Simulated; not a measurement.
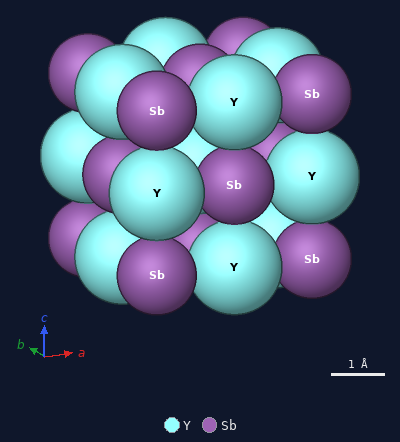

Figure 1. The structure (spheres-only view of the cell 4 times as large as that of the calculation, set on its symmetry axes, seen slightly off an axis).

## Run report: YSb, single-point calculation

The run: single-point calculation of YSb (Fm-3m, 2 atoms in the cell). Method and program: DFT, PBEsol, plane waves, PAW, no spin polarisation.

The structure derives from an entry of the Crystallography Open Database. Some settings of this run were made unusual or wrong on purpose.

**Input**
```yaml
crystal:
  lattice:
    - [0.0, 1.61830465, 1.61830465]
    - [1.61830465, 0.0, 1.61830465]
    - [1.61830465, 1.61830465, 0.0]
  atoms:
    - { symbol: "Y", position: [0.5, 0.5, 0.5] }
    - { symbol: Sb, position: [0.0, 0.0, 0.0] }
kpoints:
  mp_grid: { grid: [10, 10, 10] }
scf:
  occupations: { method: fermi_dirac, width: 0.05 }
  max_iter: 100
hamiltonian:
  xc: pbesol
  pseudopotentials: { kind: paw }
output:
  forces: true
  stress: true
  eigenvalues: true
  eigenstates:
    nscf_kmesh: { grid: [16, 16, 16] }
    de_dk: true
    e_range: [-14, 14]
  optics:
    e_range: [0, 25]
    de: 0.2
    sigma: 0.25
    bands: { spectra_wanted_up_to: 25 }
    nscf_kmesh: { grid: [16, 16, 16] }
    drude_damping: 0.03
checkpoint:
  write: ck
  write_wavefunctions: false
```

Launched with:
```bash
dft run input.yaml --threads 1 --pin off --max-ram 3072MiB --backend cpu --events-out ev --progress --plain --runs-dir out
```

**Output**
```
Engine: dft, aarch64-unknown-linux-gnu
Pseudopotentials: kind: paw
Pseudopotential: Y, paw, valence charge 11, recommended cutoff 420 eV (normal), Y.paw
Pseudopotential: Sb, paw, valence charge 15, recommended cutoff 420 eV (normal), Sb.paw
Functional definition: PBEsol
  exchange = pbesol_x
  correlation = pbesol_c
Crystal: 2 atoms, lattice volume = 8.476 Å³
Basis set: ecut = 420 eV, 169 PW (Γ), exchange–correlation on 32×32×32 points (8 copies of the dense FFT grid, shifted against one another)
Bands: 17, of which v1, the nominal top of the filled ones, is band 13 counted from 1 (12 counted from 0)
Symmetry: 48 space group operations
Space group: Fm-3m (ITA 225), of the structure as read, at distance tolerance 2.0e-5 Å
k-points: 47 of 1000
Non-local potential: Y, projectors of the file, l = 0: 3, l = 1: 2, l = 2: 2, l = 3: 1
Non-local potential: Sb, projectors of the file, l = 0: 2, l = 1: 2, l = 2: 2, l = 3: 2
PAW form: soft (Blöchl's): semilocal exchange-correlation on the pseudo side does not see the compensation charge
PAW frozen core: Y, regenerated for the run's functional, and the local potential with it (the file was generated under x = pbe(κ = 0.804, μ = 0.2195149727645171), c = pbe(β = 0.06672455060314922))
PAW frozen core: Sb, regenerated for the run's functional, and the local potential with it (the file was generated under x = pbe(κ = 0.804, μ = 0.2195149727645171), c = pbe(β = 0.06672455060314922))
PAW one-centre angular grid: Y, 590 points (default); XC on 64 Gauss nodes
PAW one-centre angular grid: Sb, 590 points (default); XC on 64 Gauss nodes
Initial density: superposition of atomic densities (neutral atoms: chi_scale 0, normalization atom), corrected by the library's trained network
Initial wavefunctions: pseudopotential atomic-orbital guess
Functional: x = pbesol(κ = 0.804, μ = 0.12345679012345678), c = pbesol(β = 0.046)
SCF iter   1: F=—  HF=-10222.042196 eV  |F-HF|=—  |Δ(HF+E_count)|=         —  Δρ=2.28e0  dr2=3.42e2  ethr=1.77e-3  ⟨swp⟩=12.0  Hψ=7110  notcnv=0
preconditioner: auto → none  [metal: Δε(μ)=0.077 eV  Ē_g=21.710 eV  σ=0.050 eV  W_gap=0.37  n_scr=0 (ndim 8)  ℏωp=51.0 eV  f_vac=0.000  D(μ)=0.78/eV (n_scr^D=14)]
SCF iter   2: F=—  HF=-10044.504454 eV  |F-HF|=—  |Δ(HF+E_count)|=    1.78e2  Δρ=2.49e-1  dr2=2.91e0  ethr=1.77e-3  ⟨swp⟩=10.0  Hψ=5855  notcnv=0  defer=3
SCF iter   3: F=—  HF=-10039.268021 eV  |F-HF|=—  |Δ(HF+E_count)|=    5.24e0  Δρ=8.73e-2  dr2=2.60e-1  ethr=1.77e-3  ⟨swp⟩=4.6  Hψ=2900  notcnv=0  defer=3
SCF iter   4: F=—  HF=-10038.318849 eV  |F-HF|=—  |Δ(HF+E_count)|=   9.49e-1  Δρ=1.29e-2  dr2=4.32e-3  ethr=9.99e-4  ⟨swp⟩=4.4  Hψ=2536  notcnv=0  defer=4
SCF iter   5: F=—  HF=-10038.318839 eV  |F-HF|=—  |Δ(HF+E_count)|=   1.03e-5  Δρ=1.90e-3  dr2=1.09e-4  ethr=1.66e-5  ⟨swp⟩=3.9  Hψ=2110  notcnv=0  defer=3
SCF iter   6: F=—  HF=-10038.318875 eV  |F-HF|=—  |Δ(HF+E_count)|=   3.62e-5  Δρ=7.79e-5  dr2=1.67e-7  ethr=4.19e-7  ⟨swp⟩=3.5  Hψ=1648  notcnv=0  defer=4
SCF iter   7: F=—  HF=-10038.318878 eV  |F-HF|=—  |Δ(HF+E_count)|=   3.44e-6  Δρ=1.40e-5  dr2=1.02e-8  ethr=6.43e-10  ⟨swp⟩=4.7  Hψ=2228  notcnv=0  defer=3
SCF iter   8: F=—  HF=-10038.318878 eV  |F-HF|=—  |Δ(HF+E_count)|=   3.23e-9  Δρ=1.02e-6  dr2=6.06e-11  ethr=3.92e-11  ⟨swp⟩=3.3  Hψ=1630  notcnv=0  defer=3
SCF iter   9: F=-10038.318878 eV  HF=-10038.318878 eV  |F-HF|=0.00e0  |Δ(HF+E_count)|=  3.82e-11  Δρ=2.44e-7  dr2=2.72e-12  ethr=1.00e-12  ⟨swp⟩=16.7  Hψ=8347  notcnv=0
SCF 1 converged in 9 iterations: F = -10038.318878 eV  dr2 = 2.72e-12
  greatest PAW one-centre occupation: 1.193 electrons in one spin orbital (limit 2), on the Sb atom at site 1 (counted from 0), in its partial waves of l = 2
```

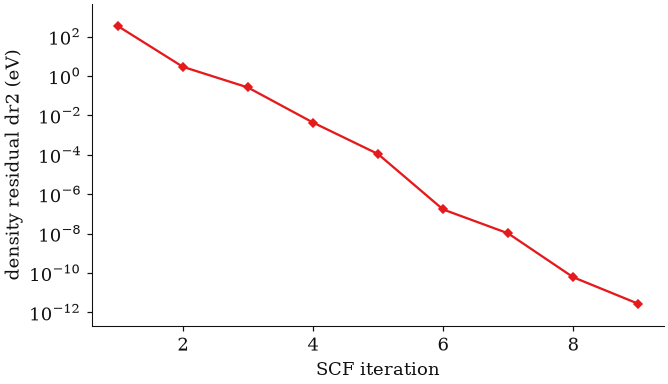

Figure 2. Convergence of the self-consistent field: density residual dr2 against the SCF iteration. The residual falls at every step.

```
NSCF: frozen V_eff on 145 k-points
Optics k sum: 0 of 145 k-points
Optics k sum: 8 of 145 k-points
Optics k sum: 15 of 145 k-points
Optics k sum: 22 of 145 k-points
Optics k sum: 29 of 145 k-points
Optics k sum: 37 of 145 k-points
Optics k sum: 44 of 145 k-points
Optics k sum: 51 of 145 k-points
Optics k sum: 58 of 145 k-points
Optics k sum: 66 of 145 k-points
Optics k sum: 73 of 145 k-points
Optics k sum: 80 of 145 k-points
Optics k sum: 87 of 145 k-points
Optics k sum: 95 of 145 k-points
Optics k sum: 102 of 145 k-points
Optics k sum: 109 of 145 k-points
Optics k sum: 116 of 145 k-points
Optics k sum: 124 of 145 k-points
Optics k sum: 131 of 145 k-points
Optics k sum: 138 of 145 k-points
Optics k sum: 145 of 145 k-points
Optics k sum: 0 of 145 k-points
Optics k sum: 8 of 145 k-points
Optics k sum: 15 of 145 k-points
Optics k sum: 22 of 145 k-points
Optics k sum: 29 of 145 k-points
Optics k sum: 37 of 145 k-points
Optics k sum: 44 of 145 k-points
Optics k sum: 51 of 145 k-points
Optics k sum: 58 of 145 k-points
Optics k sum: 66 of 145 k-points
Optics k sum: 73 of 145 k-points
Optics k sum: 80 of 145 k-points
Optics k sum: 87 of 145 k-points
Optics k sum: 95 of 145 k-points
Optics k sum: 102 of 145 k-points
Optics k sum: 109 of 145 k-points
Optics k sum: 116 of 145 k-points
Optics k sum: 124 of 145 k-points
Optics k sum: 131 of 145 k-points
Optics k sum: 138 of 145 k-points
Optics k sum: 145 of 145 k-points
Optics k sum: 0 of 145 k-points
Optics k sum: 8 of 145 k-points
Optics k sum: 15 of 145 k-points
Optics k sum: 22 of 145 k-points
Optics k sum: 29 of 145 k-points
Optics k sum: 37 of 145 k-points
Optics k sum: 44 of 145 k-points
Optics k sum: 51 of 145 k-points
Optics k sum: 58 of 145 k-points
Optics k sum: 66 of 145 k-points
Optics k sum: 73 of 145 k-points
Optics k sum: 80 of 145 k-points
Optics k sum: 87 of 145 k-points
Optics k sum: 95 of 145 k-points
Optics k sum: 102 of 145 k-points
Optics k sum: 109 of 145 k-points
Optics k sum: 116 of 145 k-points
Optics k sum: 124 of 145 k-points
Optics k sum: 131 of 145 k-points
Optics k sum: 138 of 145 k-points
Optics k sum: 145 of 145 k-points
Optics k sum: 0 of 145 k-points
Optics k sum: 8 of 145 k-points
Optics k sum: 15 of 145 k-points
Optics k sum: 22 of 145 k-points
Optics k sum: 29 of 145 k-points
Optics k sum: 37 of 145 k-points
Optics k sum: 44 of 145 k-points
Optics k sum: 51 of 145 k-points
Optics k sum: 58 of 145 k-points
Optics k sum: 66 of 145 k-points
Optics k sum: 73 of 145 k-points
Optics k sum: 80 of 145 k-points
Optics k sum: 87 of 145 k-points
Optics k sum: 95 of 145 k-points
Optics k sum: 102 of 145 k-points
Optics k sum: 109 of 145 k-points
Optics k sum: 116 of 145 k-points
Optics k sum: 124 of 145 k-points
Optics k sum: 131 of 145 k-points
Optics k sum: 138 of 145 k-points
Optics k sum: 145 of 145 k-points
Optics k sum: 0 of 145 k-points
Optics k sum: 8 of 145 k-points
Optics k sum: 15 of 145 k-points
Optics k sum: 22 of 145 k-points
Optics k sum: 29 of 145 k-points
Optics k sum: 37 of 145 k-points
Optics k sum: 44 of 145 k-points
Optics k sum: 51 of 145 k-points
Optics k sum: 58 of 145 k-points
Optics k sum: 66 of 145 k-points
Optics k sum: 73 of 145 k-points
Optics k sum: 80 of 145 k-points
Optics k sum: 87 of 145 k-points
Optics k sum: 95 of 145 k-points
Optics k sum: 102 of 145 k-points
Optics k sum: 109 of 145 k-points
Optics k sum: 116 of 145 k-points
Optics k sum: 124 of 145 k-points
Optics k sum: 131 of 145 k-points
Optics k sum: 138 of 145 k-points
Optics k sum: 145 of 145 k-points
NSCF: frozen V_eff on 145 k-points
output.optics: what the bands over the 27 summed would add to eps1, eps2 and the energy-loss function is held between a lower and an upper bound (4 Lanczos steps). eps1, eps2 and their loss function (loss_summed_bands) are given on every row as the summed bands alone make them. Along an axis, on a row where the two bounds hold the loss function to about 1 % of the greater of itself and 0.5 % of |1/eps|, its cell (loss_completed) is given, with the completed eps1 and eps2 that it is formed of (a cell that is left empty reads nan in the table and null in the record). The two bounds hold it so along every axis on all 125 rows up to 25.000 eV. The run works to bound the rows up to 25.000 eV and no higher ones: a peak of the loss function over that energy may be left empty with no warning. To have the run work for it, set output.optics.bands.spectra_wanted_up_to to a higher energy. perfect_screening_sum, loss_f_sum_n_eff and, beside carriers, perfect_screening_limit are those of loss_summed_bands: over the bounded function the two sums would run over rows that are not all bounded, and lack what the bands left out lay past the top of the energy grid. Bounded is said of the bands left out alone, which are those that the basis at basis.ecutwfc holds: it says nothing of that cutoff, of the k-point mesh, of what the sum inside its cells errs by (eps2_relative_error), of the factors of all_electron_strengths, nor of how far the SCF is converged. The bands left out are taken at the k-points, and what their mean over the points' cells stands off that by is in neither bound: the run's estimate of it, which the test of a row counts in, is 0.01 % of |eps| at the most among the values given; where the mean stood off by over 0.5 % the points' spread read 0.1 to 3 times that
SCF converged after 9 iterations
Free energy (F): -10038.318878 eV
Harris-Foulkes:  -10038.318878 eV  (|F-HF|=0.00e0)
Internal energy: -10038.314607 eV  (E = F + TS)
E sigma→0 (E₀):  -10038.316742 eV
Entropy (-TS):   -0.004272 eV (-2.136 meV/atom)
Fermi energy:    78.115696 eV
--- Per-component energies (eV) ---
  E_band       = 1245.098151
  E_kinetic    = 823.118046
  E_local      = 390.405286  (includes V_loc(G=0)·N_el)
  E_nonlocal   = 544.395852
  E_hartree    = 276.180608
  E_xc         = -378.735788
  E_vxc        = -384.051973  (∫ρ·V_xc dr)
  E_paw        = -7365.348592  (= ΣΔE_a)
  E_vpaw       = -681.130251  (= ΣTr[D̂ρ^β])
  E_aug_tail   = -0.000003  (compensation charges beyond the density's cutoff)
  E_ewald      = -4328.810644
  E_core_change = 0.480630  (= ΣΔE_core)
  E_smearing   = -0.004272  (= −TS)
  E_closure    = 0.000000  (closes the sum)
  Σ components = -10038.318878   (vs F -10038.318878, Δ=0.00e0)
--- Forces (eV/Å), atoms counted from 1 ---
  atom   1  Y      0.00000000    -0.00000000     0.00000000
  atom   2  Sb    -0.00000000     0.00000000    -0.00000000
  max |Σ_I F_I| component: 9.99e-30 eV/Å
--- Stress (GPa, compression-positive) ---
     5920.188394       0.000000       0.000000
        0.000000    5920.188394      -0.000000
        0.000000      -0.000000    5920.188394
  P = ⅓ Tr σ = 5920.1884 GPa (59201.884 kbar)
--- Band table (eV; the first three rows and the last of 47) ---
  k-point 0: bands = ["17.6288", "34.4438", "34.4438", "34.7765", "34.7765", "34.7765", "48.5238", "48.5238", "48.5238", "67.3028", "73.8609", "75.3109", "75.3109", "75.3109", "86.8596", "86.8596", "90.1252"]
  k-point 1: bands = ["18.0736", "33.8619", "33.8619", "34.4391", "35.0219", "35.0219", "47.8475", "49.6317", "49.6317", "67.2457", "73.9999", "74.6087", "74.6087", "76.1139", "84.0879", "84.0879", "90.9183"]
  k-point 2: bands = ["19.3500", "32.5318", "32.5318", "33.4486", "35.7912", "35.7912", "46.4142", "52.3694", "52.3694", "65.5622", "72.3301", "72.3301", "74.4499", "80.5757", "81.3766", "81.3766", "92.3960"]
  k-point 46: bands = ["20.5505", "31.9351", "32.6776", "33.7652", "39.4425", "43.0847", "44.1527", "45.4793", "47.4263", "67.9089", "70.0806", "70.9056", "79.0381", "82.1783", "83.6947", "83.7346", "88.2902"]
--- Fermi surface from the table of eigenstates, both spin states counted (twice the sheets' area in a run without spin) ---
  How far the three rows differ hints at the mesh's error and does not bound it.
  reading                E - E_F (eV)   area (Å⁻²)  resistivity times mean free path along x, y, z (Ω·m²), under one mean free path over the surface
  by tetrahedra                0.2589       92.710  3.2975e-16  3.2975e-16  3.2975e-16
  by the states' slopes        0.0802      122.146  2.5029e-16  2.5029e-16  2.5029e-16
  on every second point        0.2612       50.491  6.0548e-16  6.0548e-16  6.0548e-16
```

**Outcome**

- outcome: converged
- space group (tolerance 0.01 Å): Fm-3m (225)
- electrons treated: 26
- free energy: −10038.3189 eV
- Fermi energy: 78.116 eV
- pressure: 5920.19 GPa
- largest force (length of the vector): under 0.001 eV/Å
- hardware: 1 thread of Arm Neoverse V2, 128 GiB of memory available, shared host
- wall time: 1.8 min
- peak memory: 0.71 GiB

**What went wrong**

A setting was made wrong on purpose: a lattice far too small (`crystal.lattice`). The atoms are squeezed together and the pressure is enormous. The run converged all the same; its numbers are those of the faulty input and shouldn't be used. Warnings of the run: the optical spectrum is taken on partly filled bands.
